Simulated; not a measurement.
BN

```yaml
crystal:
  lattice:
    - [2.61154, 0.00000, 0.00000]
    - [-1.30577, 2.26166, 0.00000]
    - [0.00000, 0.00000, 4.04240]
  atoms:
    - { symbol: B, position: [0.66667, 0.33333, 0.99981] }
    - { symbol: B, position: [0.33333, 0.66667, 0.49981] }
    - { symbol: N, position: [0.66667, 0.33333, 0.62519] }
    - { symbol: N, position: [0.33333, 0.66667, 0.12519] }
```

Space group P6₃mc; a structure from a database of computed crystals, not necessarily the ambient phase; changed on purpose from its base cell (shift of N3 along [0 0 1], its symmetry partners moved alike: +0.000 A in the relaxed cell; c/a of the conventional cell at fixed volume 1.5479); computed pressure about 2 GPa in this cell.

Computed with DFT PBE, scalar-relativistic, plane waves, PAW.

Core electrons are frozen (PAW), and the valence fields are smoothed inside the atomic spheres.

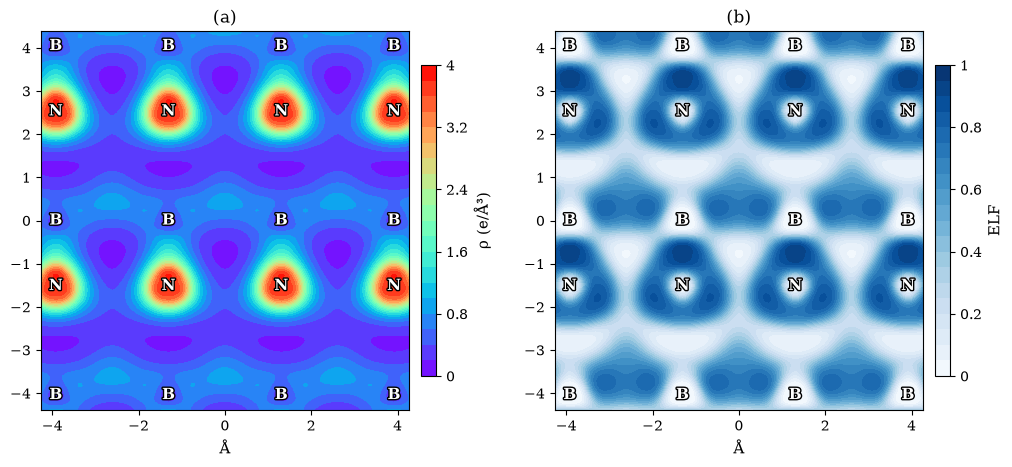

Figure 1. (a) valence pseudo-density; (b) ELF on the (100) plane of the conventional cell.

> Describe what can be read from this map.

The section cuts through B and N sites.
Atoms just off the plane (B, 0.8 Å away and N, 0.8 Å away) can leave unmarked features too.
B–N (1.51 Å): the density is about 1.6 e/Å³ at the midpoint; the ELF peaks at about 0.95 between the atoms, as expected for a shared but strongly polarised pair.
Between the atoms the lowest density in this plane is 0.13 e/Å³.

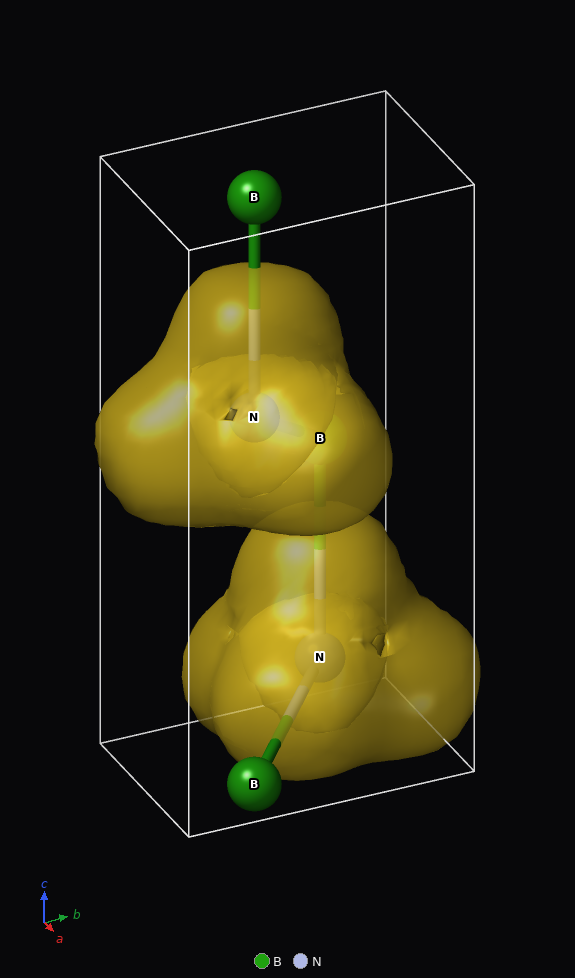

Figure 2. Isosurface of the ELF at 0.7 (yellow), seen slightly off an axis. Only the valence region is drawn (cores and ρ < 0.01 e/Å³ removed). Sticks mark near contacts.

> What do the ELF domains correspond to?

The ELF exceeds this value in two regions on N in which the atom's valence shell and bonds are merged, counted in one cell of 4 atoms. Any copies at cell faces, edges or corners count once. Along the contacts the grid gives the following. B–N (1.59 Å): the ELF peaks at about 0.95 between the atoms, as expected for a polar covalent bond.

> Metal or insulator at this level of theory?

It is gapped, with a Kohn–Sham gap of 5.4 eV on the k-point mesh (the band edges may lie off the mesh, which would make the gap smaller).

Run time: the PBE single point behind this (4 atoms in its input) took 3.9 s (wall time) on one thread of Arm Neoverse V1. The command was `dft run input.yaml --threads 1 --pin off --max-ram 2048MiB --backend cpu --events-out ev --progress --plain --runs-dir out`. The host was shared, so the time is rough. The program was a development build.
